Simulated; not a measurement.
**Single-point calculation of TaN**

System: TaN (Fm-3m, 2 atoms in the cell).
Method: DFT, PBE, plane waves, PAW, no spin polarisation.

The structure derives from an entry of the Crystallography Open Database. Figures and captions count atoms from 1; the log counts them from 0 in places.

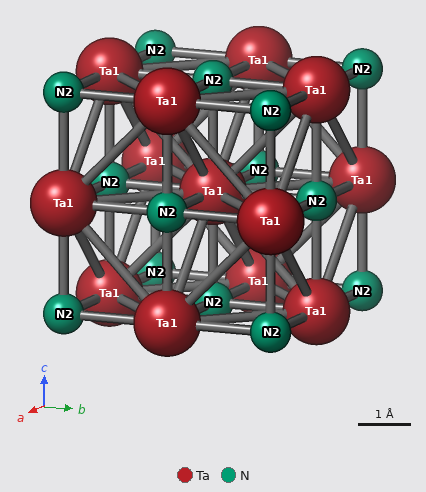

Fig. 1: The structure as given in the input (ball-and-stick view of the cell 4 times as large as that of the calculation, set on its symmetry axes, seen slightly off an axis; atoms are numbered from 1 in the order of the input). An atom can appear more than once, as a periodic image. Near neighbours in the periodic cell (some may lie outside the picture): Ta has 6 N at 2.21 Å and 12 Ta at 3.12 Å; N has 6 Ta at 2.21 Å.

Input
```yaml
crystal:
  lattice:
    - [0.0, 2.208634778, 2.208634778]
    - [2.208634778, 0.0, 2.208634778]
    - [2.208634778, 2.208634778, 0.0]
  atoms:
    - { symbol: Ta, position: [0.5, 0.5, 0.5] }
    - { symbol: "N", position: [0.0, 0.0, 0.0] }
basis:
  ecutwfc: 420
kpoints:
  mp_grid: { grid: [14, 14, 14] }
hamiltonian:
  xc: pbe
scf:
  occupations: { method: cold, width: 0.15 }
  lower_state_search: "off"
output:
  forces: true
  eigenvalues: true
  stress: true
```

Machine: 2 threads of Intel Xeon @ 2.50GHz (Skylake/Cascade Lake), 32 GiB of memory available, shared host.

Run as:
```bash
dft run input.yaml --threads 2 --pin off --max-ram 5120MiB --backend cpu --events-out ev --progress --plain --runs-dir out
```

What the program printed
```
Engine: dft, x86_64-unknown-linux-gnu
Pseudopotentials: kind: paw
Pseudopotential: Ta, paw, valence charge 13, recommended cutoff 420 eV (normal), Ta.paw
Pseudopotential: N, paw, valence charge 5, recommended cutoff 420 eV (normal), N.paw
Functional definition: PBE
  parameter kappa = 0.804
  parameter beta = 0.06672455060314922
  exchange = pbe_x(kappa = kappa, mu = beta*pi^2/3)
  correlation = pbe_c(beta = beta)
Crystal: 2 atoms, lattice volume = 21.548 Å³
Basis set: ecut = 420 eV, 411 PW (Γ), exchange–correlation on 48×48×48 points (8 copies of the dense FFT grid, shifted against one another)
Bands: 13, of which v1, the nominal top of the filled ones, is band 9 counted from 1 (8 counted from 0)
Symmetry: 48 space group operations
Space group: Fm-3m (ITA 225), of the structure as read, at distance tolerance 2.8e-5 Å
k-points: 104 of 2744
Non-local potential: Ta, projectors of the file, l = 0: 3, l = 1: 2, l = 2: 2, l = 3: 1
Non-local potential: N, projectors of the file, l = 0: 2, l = 1: 2, l = 2: 1
PAW form: soft (Blöchl's): semilocal exchange-correlation on the pseudo side does not see the compensation charge
PAW one-centre angular grid: Ta, 590 points (default); XC on 64 Gauss nodes
PAW one-centre angular grid: N, 110 points (default); XC on 64 Gauss nodes
Initial density: superposition of atomic densities (neutral atoms: chi_scale 0, normalization atom), corrected by the library's trained network
Initial wavefunctions: pseudopotential atomic-orbital guess
Functional: x = pbe(κ = 0.804, μ = 0.2195149727645171), c = pbe(β = 0.06672455060314922)
SCF iter   1: F=—  HF=-10317.916012 eV  |F-HF|=—  |Δ(HF+E_count)|=         —  Δρ=1.62e-3  dr2=2.14e-4  ethr=1.77e-3  ⟨swp⟩=5.1  Hψ=15644  notcnv=0  defer=28
automatic band count: the SCF goes on with 17 bands, as 13 were too few: the levels above may hold too much charge
preconditioner: auto → none  [metal: Δε(μ)=0.082 eV  Ē_g=15.374 eV  σ=0.150 eV  W_gap=0.36  n_scr=8 (ndim 8)  ℏωp=25.3 eV  f_vac=0.000  D(μ)=0.91/eV (n_scr^D=8)  sad-step TF]
SCF iter   2: F=—  HF=-10317.915575 eV  |F-HF|=—  |Δ(HF+E_count)|=   4.38e-4  S|Δr|=    0.00e0  Δρ=9.55e-4  dr2=7.64e-5  ethr=1.19e-6  ⟨swp⟩=2.3  Hψ=3245  notcnv=0  defer=28
SCF iter   3: F=—  HF=-10317.915686 eV  |F-HF|=—  |Δ(HF+E_count)|=   1.11e-4  S|Δr|=    0.00e0  Δρ=2.30e-4  dr2=8.08e-6  ethr=4.24e-7  ⟨swp⟩=2.2  Hψ=1995  notcnv=0  defer=28
SCF iter   4: F=—  HF=-10317.915684 eV  |F-HF|=—  |Δ(HF+E_count)|=   1.86e-6  S|Δr|=    0.00e0  Δρ=1.19e-4  dr2=2.06e-6  ethr=4.49e-8  ⟨swp⟩=1.1  Hψ=1546  notcnv=0  defer=28
SCF iter   5: F=-10317.915684 eV  HF=-10317.915684 eV  |F-HF|=2.67e-8  |Δ(HF+E_count)|=   1.98e-7  S|Δr|=    0.00e0  Δρ=1.44e-5  dr2=3.73e-8  ethr=5.56e-10  ⟨swp⟩=7.0  Hψ=7573  notcnv=0
SCF 1 converged in 5 iterations: F = -10317.915684 eV  dr2 = 3.73e-8
  greatest PAW one-centre occupation: 0.999 electrons in one spin orbital (limit 2), on the Ta atom at site 0 (counted from 0), in its partial waves of l = 0
```

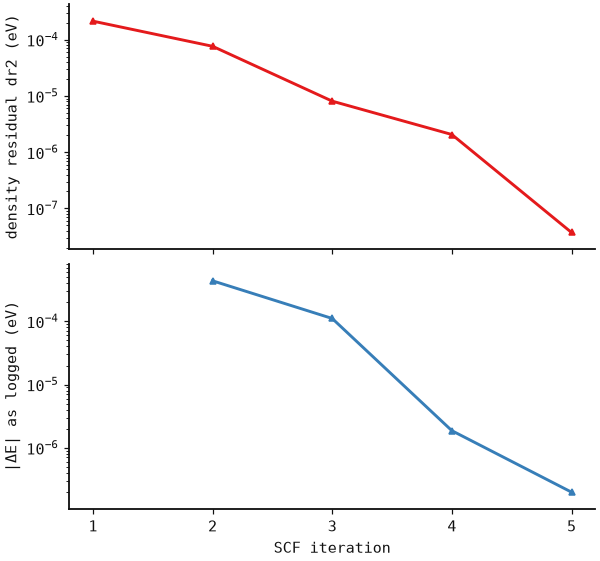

Fig. 2: Convergence of the self-consistent field: density residual dr2 and size of the energy change against the SCF iteration. The residual falls at every step.

```
SCF converged after 5 iterations
Stability not checked: this state was not tested for a lower state beside it, because cold or Methfessel-Paxton smearing, or corrected tetrahedra, fill the levels in a way that the test cannot read (fill_not_monotonic; see scf.lower_state_search)
Free energy (F): -10317.915684 eV
Harris-Foulkes:  -10317.915684 eV  (|F-HF|=2.67e-8)
Internal energy: -10317.915347 eV  (E = F + TS)
E sigma→0 (E₀):  -10317.915571 eV
Entropy (-TS):   -0.000337 eV (-0.168 meV/atom)
Fermi energy:    21.390534 eV
--- Per-component energies (eV) ---
  E_band       = -49.197520
  E_kinetic    = 500.398644
  E_local      = -592.168050  (includes V_loc(G=0)·N_el)
  E_nonlocal   = 59.815449
  E_hartree    = 198.878568
  E_xc         = -279.954372
  E_vxc        = -282.419905  (∫ρ·V_xc dr)
  E_paw        = -8524.222506  (= ΣΔE_a)
  E_vpaw       = -132.584479  (= ΣTr[D̂ρ^β])
  E_aug_tail   = 0.000156  (compensation charges beyond the density's cutoff)
  E_ewald      = -1680.663236
  E_smearing   = -0.000337  (= −TS)
  E_closure    = 0.000000  (closes the sum)
  Σ components = -10317.915684   (vs F -10317.915684, Δ=0.00e0)
--- Forces (eV/Å), atoms counted from 1 ---
  atom   1  Ta     0.00000000    -0.00000000    -0.00000000
  atom   2  N     -0.00000000     0.00000000     0.00000000
  max |Σ_I F_I| component: 3.83e-29 eV/Å
--- Stress (GPa, compression-positive) ---
       -0.052102      -0.000000       0.000000
       -0.000000      -0.052102      -0.000000
        0.000000       0.000000      -0.052102
  P = ⅓ Tr σ = -0.0521 GPa (-0.521 kbar)
--- Band table (eV; the first three rows and the last of 104) ---
  k-point 0: bands = ["-48.0924", "-14.3448", "-14.3448", "-14.3448", "2.6628", "17.6114", "17.6114", "17.6114", "19.3361", "19.3361", "19.3361", "21.4753", "21.4753", "22.7884", "30.5695", "45.2076", "45.2076"]
  k-point 1: bands = ["-48.0898", "-14.3882", "-14.3488", "-14.3488", "2.7820", "16.9771", "17.1925", "17.1925", "19.5320", "19.5320", "19.6018", "21.9648", "21.9648", "23.1673", "30.9415", "43.3890", "44.2822"]
  k-point 2: bands = ["-48.0825", "-14.5077", "-14.3598", "-14.3598", "3.1232", "15.7556", "16.3745", "16.3745", "19.9689", "19.9843", "19.9843", "23.1103", "23.1103", "24.0884", "31.9438", "40.8742", "42.3133"]
  k-point 103: bands = ["-48.0220", "-14.8765", "-14.7828", "-14.6386", "4.4964", "14.1404", "14.6369", "14.7249", "20.4209", "22.0024", "24.8949", "25.2467", "25.9383", "30.8588", "32.4470", "33.8710", "36.4947"]
```

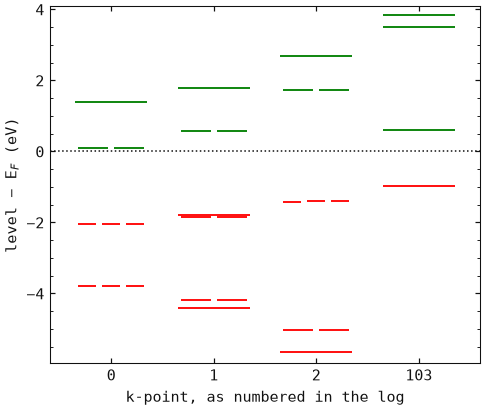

Fig. 3: Kohn–Sham levels near the Fermi level (dotted) at the few k-points that the log prints; levels within 0.02 eV of each other stand side by side. The system is metallic on the full mesh.

Key numbers

| quantity | value |
| --- | --- |
| outcome | converged |
| space group (tolerance 0.01 Å) | Fm-3m (225) |
| electrons treated | 18 |
| free energy | −10317.9157 eV |
| Fermi energy | 21.391 eV |
| gap on the k-point mesh | none (metallic) |
| pressure | −0.05 GPa |
| largest force (length of the vector) | under 0.001 eV/Å |
| wall time | 1.4 s (CPU time 2.6 s) |
| peak memory | 0.38 GiB |

Notes

Settings chosen away from the usual ones: scf.occupations.method set to cold (from gaussian); scf.lower_state_search set to off. Spin–orbit coupling is left out, which matters for Ta.
